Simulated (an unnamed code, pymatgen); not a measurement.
# Which functional gets the lattice constants of InAgTe₂ right?

InAgTe₂ in the tetragonal space group I4̄2d, a = 6.467 Å and c = 12.633 Å, as measured (doi:10.1007/BF01729272). The cell and the atoms were relaxed at zero pressure with eight functionals in the unnamed code.

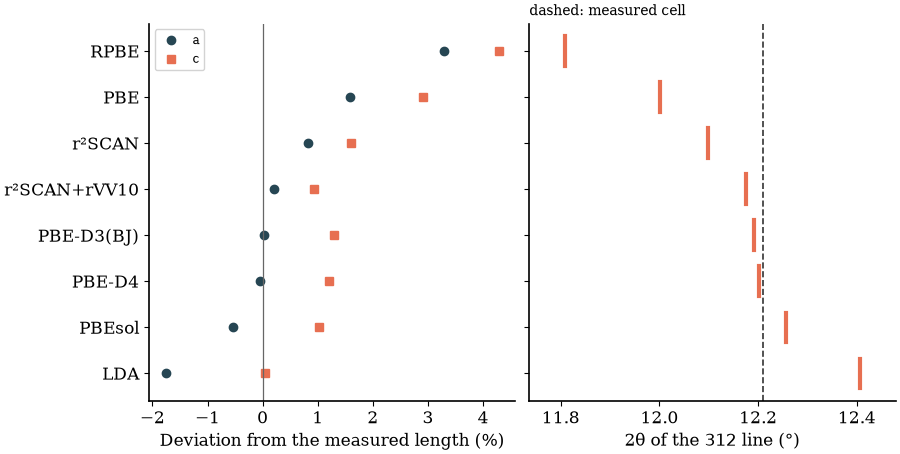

PBEsol comes closest to the measured volume (−0.1 %); LDA gives the smallest cell (−3.4 %) and RPBE the largest (+11.2 %). LDA, PBEsol and PBE follow in their usual order: LDA binds most strongly, PBE least. The dispersion correction in PBE-D4 makes the cell's volume 4.8 % smaller than with PBE alone. In a powder pattern that matters: with X-rays of 0.4138 Å the (312) line stands at 12.21° for the measured cell and between 11.81° and 12.41° for the computed ones. The computed cells leave out thermal expansion and zero-point motion, which usually make a real cell slightly larger; the temperature of the measurement isn't recorded.

| functional | a (Å) | c (Å) | volume (%) |
| --- | --- | --- | --- |
| measured | 6.467 | 12.633 |  |
| LDA | 6.353 | 12.639 | −3.4 |
| PBEsol | 6.433 | 12.761 | −0.1 |
| PBE-D4 | 6.464 | 12.786 | +1.1 |
| PBE-D3(BJ) | 6.469 | 12.796 | +1.3 |
| r²SCAN+rVV10 | 6.480 | 12.751 | +1.3 |
| r²SCAN | 6.521 | 12.835 | +3.3 |
| PBE | 6.570 | 13.001 | +6.2 |
| RPBE | 6.680 | 13.174 | +11.2 |

Wall times of the underlying runs (InAgTe2), all on 8 threads of Arm Neoverse V2, shared host:

| program | run | level | atoms | k-mesh | cutoff | wall time |
| --- | --- | --- | --- | --- | --- | --- |
| pymatgen | X-ray powder pattern | – | – | – | – | 1.4 s |
| unnamed code | cell relaxation | PBE | 8 | 7×7×7 | 420 eV | 58 s |
| unnamed code | cell relaxation | LDA | 8 | 7×7×7 | 420 eV | 61 s |
| unnamed code | cell relaxation | PBEsol | 8 | 7×7×7 | 420 eV | 45 s |
| unnamed code | cell relaxation | PBE-D3(BJ) | 8 | 7×7×7 | 420 eV | 55 s |
| unnamed code | cell relaxation | PBE-D4 | 8 | 7×7×7 | 420 eV | 55 s |
| unnamed code | cell relaxation | RPBE | 8 | 7×7×7 | 420 eV | 52 s |
| unnamed code | cell relaxation | r2SCAN | 8 | 7×7×7 | 500 eV | 90 s |
| unnamed code | cell relaxation | r2SCAN+rVV10 | 8 | 7×7×7 | 500 eV | 1.8 min |
